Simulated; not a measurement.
**CuO2: geometry relaxation**

CuO2 (Immm, 3 atoms in the cell), computed with DFT PBE+U+D3(BJ), scalar-relativistic, plane waves, PAW, Ueff = 4 eV on Cu d, spin-polarised.

The structure derives from a Materials Project entry. It belongs to a series of runs on one base structure; here: 2 of 2 Na taken out, relaxed. Figures and captions count atoms from 1; the log counts them from 0 in places.

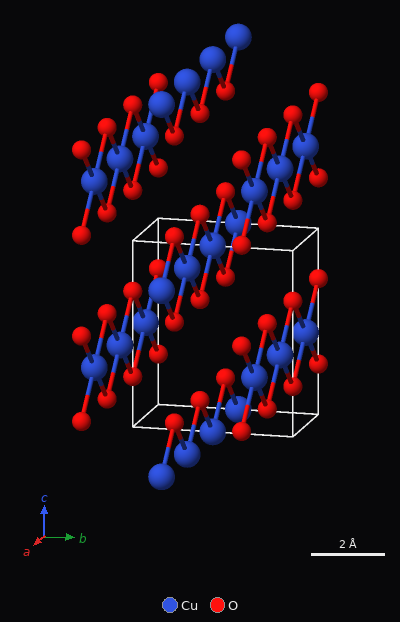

*The input geometry (ball-and-stick view of the cell 2 times as large as that of the calculation, set on its symmetry axes, repeated 3 × 1 × 2, seen slightly off an axis).*

### The input
```yaml
crystal:
  lattice:
    - [-1.381372539, 2.2967074098, 2.6544184703]
    - [1.381372539, -2.2967074098, 2.6544184703]
    - [1.381372539, 2.2967074098, -2.6544184703]
  atoms:
    - { symbol: Cu, position: [0.5, 0.0, 0.5] }
    - { symbol: O, position: [0.270650361, 0.270650361, 0.0], spin: 0.46 }
    - { symbol: O, position: [0.729349639, 0.729349639, 0.0], spin: 0.46 }
basis:
  ecutwfc: 420
kpoints:
  mp_grid: { grid: [14, 14, 14] }
hamiltonian:
  xc: pbe
  dispersion: d3bj
  hubbard: { sites: [{ species: Cu, l: d, u_eff: 4.0 }] }
scf:
  occupations: { method: gaussian, width: 0.1 }
output:
  forces: true
  stress: true
  eigenvalues: true
  populations: true
magnetization:
  spin_polarized: true
relax:
  adjacent_minimum: "off"
  f_tol: 0.025
  max_steps: 70
  cell: { stress_tol: 0.12 }
```

Command:
```bash
dft run input.yaml --threads 2 --pin off --max-ram 5120MiB --backend cpu --events-out ev --progress --plain --runs-dir out
```

### The program's output
```
Cu: projections on atomic orbitals take those of the free atom [Ne] 3s2 3p6 3d10 4s1, of charge +0.00 (hamiltonian.pseudopotentials.projection_atoms); the dataset's partial waves leave at most 2.0e-6 of an orbital's norm unspanned inside its sphere
O: projections on atomic orbitals take those of the free atom [He] 2s2 2p4, of charge +0.00 (hamiltonian.pseudopotentials.projection_atoms); the dataset's partial waves leave at most 1.9e-8 of an orbital's norm unspanned inside its sphere
Engine: dft, x86_64-unknown-linux-gnu
Pseudopotentials: kind: paw
Pseudopotential: Cu, paw, valence charge 19, recommended cutoff 420 eV (normal), Cu.paw
Pseudopotential: O, paw, valence charge 6, recommended cutoff 420 eV (normal), O.paw
Functional definition: PBE
  parameter kappa = 0.804
  parameter beta = 0.06672455060314922
  exchange = pbe_x(kappa = kappa, mu = beta*pi^2/3)
  correlation = pbe_c(beta = beta)
Crystal: 3 atoms, lattice volume = 33.686 Å³
Basis set: ecut = 420 eV, 639 PW (Γ), exchange–correlation on 54×54×54 points (8 copies of the dense FFT grid, shifted against one another)
Bands: 20, of which v1, the nominal top of the filled ones, is band 16 counted from 1 (15 counted from 0)
Symmetry: 8 space group operations
Space group: Immm (ITA 71), of the structure as read, at distance tolerance 3.2e-5 Å
Magnetic group: BNS 71.533 (UNI 631), of the structure as read, at distance tolerance 3.2e-5 Å
k-points: 428 of 2744
Non-local potential: Cu, projectors of the file, l = 0: 3, l = 1: 2, l = 2: 3, l = 3: 1
Non-local potential: O, projectors of the file, l = 0: 2, l = 1: 2, l = 2: 1
PAW form: soft (Blöchl's): semilocal exchange-correlation on the pseudo side does not see the compensation charge
PAW one-centre angular grid: Cu, 590 points (default); XC on 64 Gauss nodes
PAW one-centre angular grid: O, 110 points (default); XC on 64 Gauss nodes
Initial density: superposition of atomic densities (chi_scale 0.1, normalization cell, long waves kept (reshape's long-wave potential 0.01 eV rms))
Starting moments: Σ|m| = 0.92 μB on 2 of 3 sites
Initial wavefunctions: pseudopotential atomic-orbital guess
Functional: x = pbe(κ = 0.804, μ = 0.2195149727645171), c = pbe(β = 0.06672455060314922)
SCF iter   1: F=—  HF=-7753.986415 eV  |F-HF|=—  |Δ(HF+E_count)|=         —  Δρ=4.99e-2 (↑4.99e-2 ↓4.84e-2)  dr2=2.18e0  dr2_m=1.08e-1  M=0.856 μB ∫|m|=0.888 μB  β_m=1.00  ethr=3.10e-3  ⟨swp⟩=5.0  Hψ=70698  notcnv=0
preconditioner: auto → Kerker (q_TF=auto, 2.691 Å⁻¹)  [metal: Δε(μ)=0.003 eV  Ē_g=13.974 eV  σ=0.100 eV  W_gap=0.01  n_scr=14 (ndim 8)  ℏωp=30.7 eV  f_vac=0.074  D(μ)=1.81/eV (n_scr^D=16)]
spin=Collinear: Kerker preconditioning applied to the charge; magnetization (m = ρ↑ − ρ↓) channel mixes plain (no charge-response kernel on spin).
SCF iter   2: F=—  HF=-7753.886897 eV  |F-HF|=—  |Δ(HF+E_count)|=   9.95e-2  Δρ=3.52e-2 (↑2.68e-2 ↓3.52e-2)  dr2=2.99e-1  dr2_m=4.14e-2  M=0.989 μB ∫|m|=1.033 μB  β_m=1.00  ethr=3.10e-3  ⟨swp⟩=2.2  Hψ=34569  notcnv=0  defer=67
SCF iter   3: F=—  HF=-7754.052726 eV  |F-HF|=—  |Δ(HF+E_count)|=   1.66e-1  Δρ=1.94e-2 (↑1.93e-2 ↓1.94e-2)  dr2=1.29e-1  dr2_m=2.33e-3  M=1.000 μB ∫|m|=1.053 μB  β_m=1.00  ethr=9.66e-4  ⟨swp⟩=2.0  Hψ=35508  notcnv=0  defer=121
SCF iter   4: F=—  HF=-7754.262196 eV  |F-HF|=—  |Δ(HF+E_count)|=   2.09e-1  Δρ=7.16e-3 (↑3.84e-3 ↓7.16e-3)  dr2=3.24e-2  dr2_m=1.21e-3  M=1.000 μB ∫|m|=1.058 μB  β_m=0.30  ethr=4.16e-4  ⟨swp⟩=2.0  Hψ=34024  notcnv=0  defer=121
SCF iter   5: F=—  HF=-7754.305526 eV  |F-HF|=—  |Δ(HF+E_count)|=   4.33e-2  Δρ=1.02e-2 (↑7.10e-3 ↓1.02e-2)  dr2=7.45e-2  dr2_m=9.13e-4  M=1.000 μB ∫|m|=1.059 μB  β_m=0.30  ethr=1.04e-4  ⟨swp⟩=2.7  Hψ=32589  notcnv=0  defer=121
Mixer restart at iter 5: flushing history
spin-set hold released at iteration 5 (site moments contracting): the magnetisation degrees of freedom join the quasi-Newton model from the next iteration; the mixer history was flushed
SCF iter   6: F=—  HF=-7754.325599 eV  |F-HF|=—  |Δ(HF+E_count)|=   2.01e-2  Δρ=3.30e-3 (↑3.11e-3 ↓3.30e-3)  dr2=1.16e-2  dr2_m=4.58e-5  M=1.000 μB ∫|m|=1.060 μB  β_m=0.46  ethr=1.04e-4  ⟨swp⟩=2.3  Hψ=24486  notcnv=0  defer=121
SCF iter   7: F=—  HF=-7754.348982 eV  |F-HF|=—  |Δ(HF+E_count)|=   2.34e-2  Δρ=6.61e-3 (↑6.41e-3 ↓6.61e-3)  dr2=4.13e-2  dr2_m=3.86e-5  M=1.000 μB ∫|m|=1.063 μB  β_m=0.41  ethr=3.73e-5  ⟨swp⟩=2.0  Hψ=27504  notcnv=0  defer=121
SCF iter   8: F=—  HF=-7754.347729 eV  |F-HF|=—  |Δ(HF+E_count)|=   1.25e-3  Δρ=2.17e-3 (↑9.16e-4 ↓2.17e-3)  dr2=7.62e-4  dr2_m=4.45e-4  M=1.000 μB ∫|m|=1.065 μB  β_m=0.71  ethr=3.73e-5  ⟨swp⟩=2.0  Hψ=30763  notcnv=0  defer=124
SCF iter   9: F=—  HF=-7754.349028 eV  |F-HF|=—  |Δ(HF+E_count)|=   1.30e-3  Δρ=1.26e-3 (↑3.09e-4 ↓1.26e-3)  dr2=5.99e-4  dr2_m=9.17e-5  M=1.000 μB ∫|m|=1.067 μB  β_m=0.85  ethr=2.46e-6  ⟨swp⟩=2.0  Hψ=28105  notcnv=0  defer=130
SCF iter  10: F=—  HF=-7754.349200 eV  |F-HF|=—  |Δ(HF+E_count)|=   1.73e-4  Δρ=2.74e-4 (↑2.74e-4 ↓1.23e-4)  dr2=3.73e-5  dr2_m=3.82e-6  M=1.000 μB ∫|m|=1.069 μB  β_m=0.93  ethr=1.93e-6  ⟨swp⟩=2.4  Hψ=23761  notcnv=0  defer=130
SCF iter  11: F=—  HF=-7754.349257 eV  |F-HF|=—  |Δ(HF+E_count)|=   5.64e-5  Δρ=2.07e-4 (↑2.07e-4 ↓1.37e-4)  dr2=2.14e-5  dr2_m=1.06e-6  M=1.000 μB ∫|m|=1.069 μB  β_m=0.96  ethr=1.20e-7  ⟨swp⟩=2.0  Hψ=24640  notcnv=0  defer=130
SCF iter  12: F=—  HF=-7754.349268 eV  |F-HF|=—  |Δ(HF+E_count)|=   1.09e-5  Δρ=5.75e-5 (↑3.41e-5 ↓5.75e-5)  dr2=1.43e-6  dr2_m=2.65e-7  M=1.000 μB ∫|m|=1.070 μB  β_m=0.93  ethr=6.89e-8  ⟨swp⟩=2.0  Hψ=23922  notcnv=0  defer=130
SCF iter  13: F=—  HF=-7754.349268 eV  |F-HF|=—  |Δ(HF+E_count)|=   7.85e-7  Δρ=3.01e-5 (↑1.34e-5 ↓3.01e-5)  dr2=4.64e-7  dr2_m=3.07e-8  M=1.000 μB ∫|m|=1.070 μB  β_m=0.96  ethr=4.61e-9  ⟨swp⟩=2.0  Hψ=26856  notcnv=0  defer=130
SCF iter  14: F=-7754.349268 eV  HF=-7754.349268 eV  |F-HF|=7.55e-9  |Δ(HF+E_count)|=   6.00e-9  Δρ=3.57e-6 (↑3.57e-6 ↓2.54e-6)  dr2=7.88e-9  dr2_m=9.34e-10  M=1.000 μB ∫|m|=1.070 μB  ethr=3.23e-10  ⟨swp⟩=3.3  Hψ=62517  notcnv=0
SCF 1 converged in 14 iterations: F = -7754.349268 eV  dr2 = 7.88e-9
  greatest PAW one-centre occupation: 1.000 electrons in one spin orbital (limit 2), on the Cu atom at site 0 (counted from 0), in its partial waves of l = 0
relax step   1: F+E_penalty+E_count = -7754.34926845 eV  Δ(F+E_penalty+E_count) = +0.000e0 eV  max|allowed force component| = 1.788e-3 eV/Å  Δτ_max = 0.0000 Å  P = -0.039 GPa  Ω = 33.686 Å³  (14 SCF iters, dr2 threshold 1.00e-7 eV, accepted)
Initial density: handed on by an earlier stage of this run
Starting moments: Σ|m| = 0.92 μB on 2 of 3 sites; this step starts from the density that it was given
Initial wavefunctions: pseudopotential atomic-orbital guess (no wavefunctions were taken with the density)
iter 1 solved again at ethr=1.74e-7 eV; its pass at ethr=3.10e-3 eV (dr2=5.38e-5 eV) is discarded
SCF iter   1: F=—  HF=-7754.349267 eV  |F-HF|=—  |Δ(HF+E_count)|=         —  Δρ=3.76e-6 (↑3.76e-6 ↓2.61e-6)  dr2=8.23e-9  dr2_m=1.18e-9  M=1.000 μB ∫|m|=1.070 μB  β_m=0.30  ethr=1.74e-7  ⟨swp⟩=3.0  Hψ=118692  notcnv=0
eigensolver tolerance schedule: the retry pair's looser diagonalisation over-reported the residual by 6544.47 of it (diagonalisation noise at 0.58 of the residual, at the tolerance the schedule requests for it); recorded, not acted on — ethr = c·dr2/N_el stays at c = 1.0e-1
preconditioner: auto → Kerker (q_TF=auto, 2.691 Å⁻¹)  [metal: Δε(μ)=0.004 eV  Ē_g=13.690 eV  σ=0.100 eV  W_gap=0.02  n_scr=14 (ndim 8)  ℏωp=30.7 eV  f_vac=0.111  D(μ)=0.81/eV (n_scr^D=4)]
spin=Collinear: Kerker preconditioning applied to the charge; magnetization (m = ρ↑ − ρ↓) channel mixes plain (no charge-response kernel on spin).
SCF iter   2: F=—  HF=-7754.349268 eV  |F-HF|=—  |Δ(HF+E_count)|=   9.72e-7  Δρ=2.56e-6 (↑2.49e-6 ↓2.56e-6)  dr2=4.64e-9  dr2_m=8.15e-10  M=1.000 μB ∫|m|=1.070 μB  β_m=0.65  ethr=2.65e-11  ⟨swp⟩=2.1  Hψ=30114  notcnv=0
SCF iter   3: F=—  HF=-7754.349268 eV  |F-HF|=—  |Δ(HF+E_count)|=   7.48e-9  Δρ=4.17e-6 (↑4.17e-6 ↓2.80e-6)  dr2=1.09e-8  dr2_m=2.28e-10  M=1.000 μB ∫|m|=1.070 μB  β_m=0.52  ethr=1.50e-11  ⟨swp⟩=2.0  Hψ=29251  notcnv=0  recentre
SCF iter   4: F=—  HF=-7754.349268 eV  |F-HF|=—  |Δ(HF+E_count)|=  3.73e-10  Δρ=1.45e-6 (↑9.32e-7 ↓1.45e-6)  dr2=6.70e-10  dr2_m=2.34e-10  M=1.000 μB ∫|m|=1.070 μB  β_m=0.47  ethr=1.50e-11  ⟨swp⟩=2.0  Hψ=25068  notcnv=0
SCF iter   5: F=—  HF=-7754.349268 eV  |F-HF|=—  |Δ(HF+E_count)|=  1.09e-11  Δρ=1.20e-6 (↑7.00e-7 ↓1.20e-6)  dr2=3.72e-10  dr2_m=1.71e-10  M=1.000 μB ∫|m|=1.070 μB  β_m=0.74  ethr=2.16e-12  ⟨swp⟩=1.0  Hψ=17120  notcnv=0
SCF iter   6: F=-7754.349268 eV  HF=-7754.349268 eV  |F-HF|=3.55e-11  |Δ(HF+E_count)|=  4.46e-11  Δρ=2.96e-7 (↑2.96e-7 ↓2.82e-7)  dr2=6.94e-11  dr2_m=2.92e-12  M=1.000 μB ∫|m|=1.070 μB  ethr=1.00e-12  ⟨swp⟩=2.0  Hψ=60695  notcnv=0
SCF 2 converged in 6 iterations: F = -7754.349268 eV  dr2 = 6.94e-11
relax step   2: F+E_penalty+E_count = -7754.34926845 eV  Δ(F+E_penalty+E_count) = -3.137e-9 eV  max|allowed force component| = 1.750e-3 eV/Å  Δτ_max = 0.0000 Å  P = -0.039 GPa  Ω = 33.686 Å³  stress off target by 5.63e-2 GPa  SCF on the basis re-selected at this cell (its energy is not comparable with the rows above)  (6 SCF iters)
```

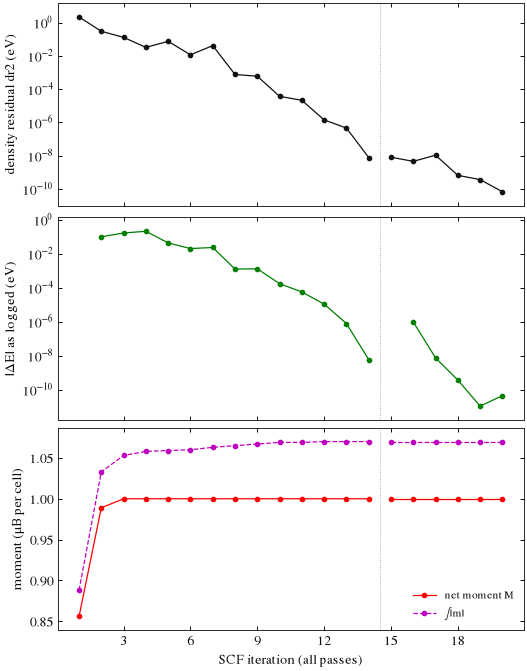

*Convergence of the self-consistent field: density residual dr2, size of the energy change and magnetic moment against the SCF iteration. The dotted lines part the SCF passes of the relaxation: geometry steps, rejected trials and re-solves on a re-selected basis.*

The passes take 14 and 6 iterations. The net moment goes from 0.9 to 1.0 μB per cell.

```
basis re-selected at this cell: Δ(F+E_penalty+E_count) = -3.137e-9 eV, ΔP = +0.000 GPa vs the last step (what re-selecting the basis moved, of the pressure what is left beyond the Pulay correction that the steps carried, after the strain that the cell walked since its last selection, with what the two solves' SCF thresholds leave and, on support functions, any second-order correction that the steps lacked; it is no measure of the basis error at this ecutwfc). This SCF's stress stands 5.63e-2 GPa from its target on what of the cell is left free (relax.cell.stress_tol is 1.20e-1 GPa) and its largest allowed force component is 1.75e-3 eV/Å (relax.f_tol is 2.50e-2 eV/Å): within both
SCF converged after 6 iterations
Magnetization: 1.0000 μB (16.0000 up, 15.0000 down)
Absolute magnetization: 1.0953 μB (∫|ρ↑−ρ↓|, with the PAW one-centre terms)
Spin contamination: 0.0104 ħ² per cell (⟨S²⟩ above its minimum at these occupations)
Per-site moments (μB) at R_I (Å): [(0.05951944369324687, 0.759570419785425), (0.41709870316421965, 0.759570419785425), (0.4170987031642199, 0.7595704197854253)]
Free energy (F): -7754.349268 eV
Harris-Foulkes:  -7754.349268 eV  (|F-HF|=3.55e-11)
Internal energy: -7754.345211 eV  (E = F + TS)
E sigma→0 (E₀):  -7754.347239 eV
Entropy (-TS):   -0.004058 eV (-1.353 meV/atom)
Fermi energy:    6.370539 eV
--- Per-component energies (eV) ---
  E_band       = -582.581292
  E_kinetic    = 639.071335
  E_local      = -6079.617857  (includes V_loc(G=0)·N_el)
  E_nonlocal   = 477.483252
  E_hartree    = 2599.072456
  E_xc         = -234.183140
  E_vxc        = -299.839537  (∫ρ·V_xc dr)
  E_hubbard    = 1.166156  (on-site DFT+U / exact-exchange correction)
  E_vhub       = -16.051589  (the Hubbard potential's part of the band-sum identity)
  E_paw        = -1966.989426  (= ΣΔE_a)
  E_vpaw       = -501.775921  (= ΣTr[D̂ρ^β])
  E_aug_tail   = 0.004700  (compensation charges beyond the density's cutoff)
  E_ewald      = -3189.838200
  E_disp       = -0.514486  (pairwise vdW)
  E_smearing   = -0.004058  (= −TS)
  E_closure    = -0.000000  (closes the sum)
  Σ components = -7754.349268   (vs F -7754.349268, Δ=0.00e0)
--- Forces (eV/Å), atoms counted from 1 ---
  atom   1  Cu    -0.00000000    -0.00000000     0.00000000
  atom   2  O      0.00000000    -0.00000000     0.00174953
  atom   3  O     -0.00000000     0.00000000    -0.00174953
  max |Σ_I F_I| component: 4.34e-19 eV/Å
--- Stress (GPa, compression-positive) ---
       -0.044989       0.000000      -0.000000
        0.000000      -0.015976      -0.000000
       -0.000000      -0.000000      -0.056266
  P = ⅓ Tr σ = -0.0391 GPa (-0.391 kbar)
--- Band table (eV; the first three rows and the last of 856) ---
  k-point 0 ↑: bands = ["-106.2031", "-63.8736", "-63.7796", "-62.9580", "-12.7219", "-10.3711", "-0.3087", "0.4417", "0.7213", "2.2570", "2.3772", "4.9013", "4.9495", "5.1974", "5.2069", "5.2760", "7.9727", "12.4025", "14.7932", "21.0314"]
  k-point 1 ↑: bands = ["-106.2030", "-63.8749", "-63.7795", "-62.9580", "-12.6624", "-10.4008", "-0.2474", "0.5132", "0.7632", "2.2162", "2.2936", "4.7663", "4.8847", "5.1698", "5.2040", "5.2630", "7.8707", "12.6542", "14.9228", "21.2619"]
  k-point 2 ↑: bands = ["-106.2026", "-63.8786", "-63.7791", "-62.9577", "-12.4913", "-10.4821", "-0.0678", "0.6557", "0.9515", "2.0614", "2.0761", "4.3174", "4.8154", "4.9723", "5.1642", "5.3626", "7.6564", "13.2970", "15.2839", "21.8714"]
  k-point 427 ↓: bands = ["-106.1243", "-63.8308", "-63.7690", "-62.7819", "-10.9915", "-10.6248", "-0.2804", "0.9490", "2.3945", "2.4362", "2.7421", "3.0551", "3.4646", "4.5625", "6.0909", "7.5717", "8.5401", "17.1975", "18.5791", "18.6851"]
Occupation matrices written to [file]
--- Relaxed structure (1 steps of the walk, 1 accepted, 1 SCFs on fresh bases) ---
  F+E_penalty+E_count = -7754.34926845 eV   max|allowed force component| = 1.750e-3 eV/Å   (the final SCF, on the basis selected at the relaxed cell)
  cell:  # Å, volume = 33.6857 Å³
    - [-1.381372539, 2.2967074098, 2.6544184703]
    - [1.381372539, -2.2967074098, 2.6544184703]
    - [1.381372539, 2.2967074098, -2.6544184703]
  atoms:
    - { symbol: Cu, position: [0.5000000000000001, 0.0, 0.5000000000000001] }
    - { symbol: O, position: [0.270650361, 0.270650361, 0.0] }
    - { symbol: O, position: [0.7293496390000002, 0.7293496390000002, 0.0] }
--- Löwdin populations: 3 sites ---
  site symbol       q [e]    m [muB]
     0     Cu     17.7175     0.0191
     1      O      6.5705     0.4955
     2      O      6.5705     0.4955
  spilling = 0.004566 (of n_electrons = 31.000000)
```

### Trajectory as extended XYZ (Å, eV, eV/Å), 2 frames, from step=1 to step=2
```
3
Lattice="-1.3814 2.2967 2.6544 1.3814 -2.2967 2.6544 1.3814 2.2967 -2.6544" Properties=species:S:1:pos:R:3:forces:R:3 step=1 energy=-7754.34927 pressure_GPa=-0.04
Cu    0.0000    2.2967    0.0000    0.0000   0.0000   0.0000
O     0.0000    0.0000    1.4368    0.0000   0.0000   0.0018
O     0.0000    0.0000    3.8720    0.0000   0.0000  -0.0018
3
Lattice="-1.3814 2.2967 2.6544 1.3814 -2.2967 2.6544 1.3814 2.2967 -2.6544" Properties=species:S:1:pos:R:3:forces:R:3 step=2 energy=-7754.34927 pressure_GPa=-0.04
Cu    0.0000    2.2967    0.0000    0.0000   0.0000   0.0000
O     0.0000    0.0000    1.4368    0.0000   0.0000   0.0018
O     0.0000    0.0000    3.8720    0.0000   0.0000  -0.0018
```

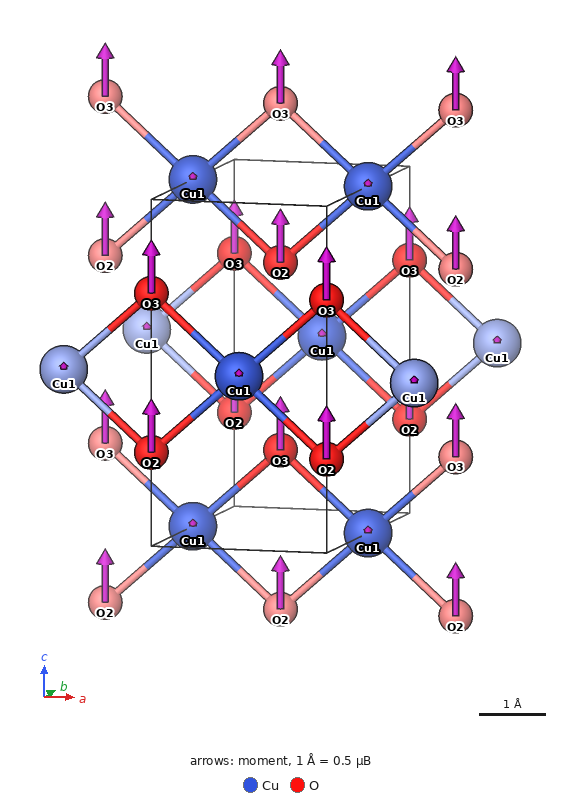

*Magnetic moments of the sites as pink arrows (ball-and-stick view of the cell 2 times as large as that of the calculation, set on its symmetry axes, seen slightly off an axis; neighbours outside the cell are drawn fainter; atoms are numbered from 1 in the order of the input); small moments hardly show. The run is collinear, so the axis drawn is arbitrary.*

Site moments: O2, O3 (0.42 μB); Cu1 (0.06 μB). They are counted near the atoms and needn't add up to the moment of the cell.

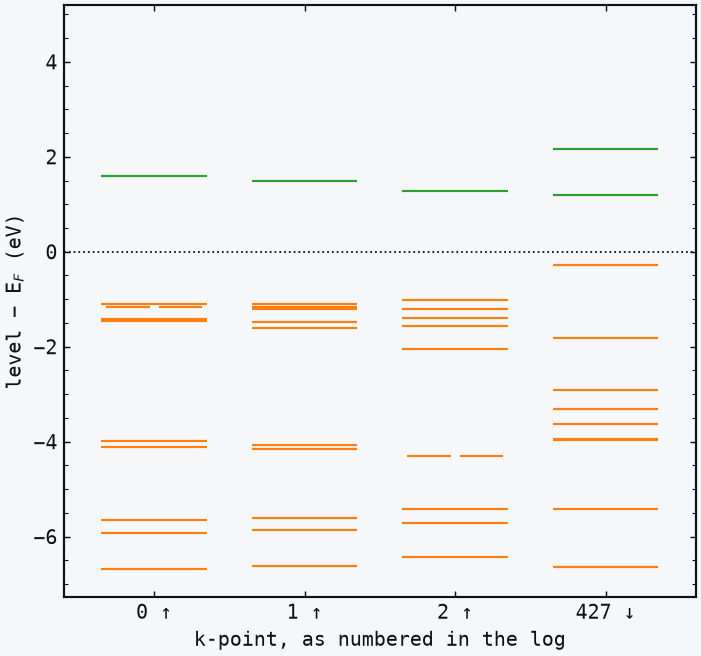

*Kohn–Sham levels near the Fermi level (dotted) at the few k-points that the log prints; levels within 0.02 eV of each other stand side by side.*

The system is metallic on the full mesh.

### Key numbers

| quantity | value |
| --- | --- |
| outcome | converged |
| space group (tolerance 0.01 Å) | Immm (71) |
| electrons treated | 31 |
| free energy | −7754.3493 eV |
| Fermi energy | 6.371 eV |
| gap on the k-point mesh | none (metallic) |
| net moment of the cell | 1.00 μB |
| integrated absolute moment | 1.10 μB |
| pressure | −0.04 GPa |
| final volume | 33.69 Å³ |
| largest force (length of the vector) at the end | 0.002 eV/Å |
| final cell | a = 3.772 Å, b = 3.772 Å, c = 3.772 Å, α = 137.04°, β = 104.99°, γ = 90.55° |
| hardware | 2 threads of Intel Xeon (Sapphire Rapids), 16 GiB of memory available, shared host |
| wall time | 36 s (CPU time 70 s) |
| peak memory | 0.84 GiB |

The electronic state found may not be the lowest one.
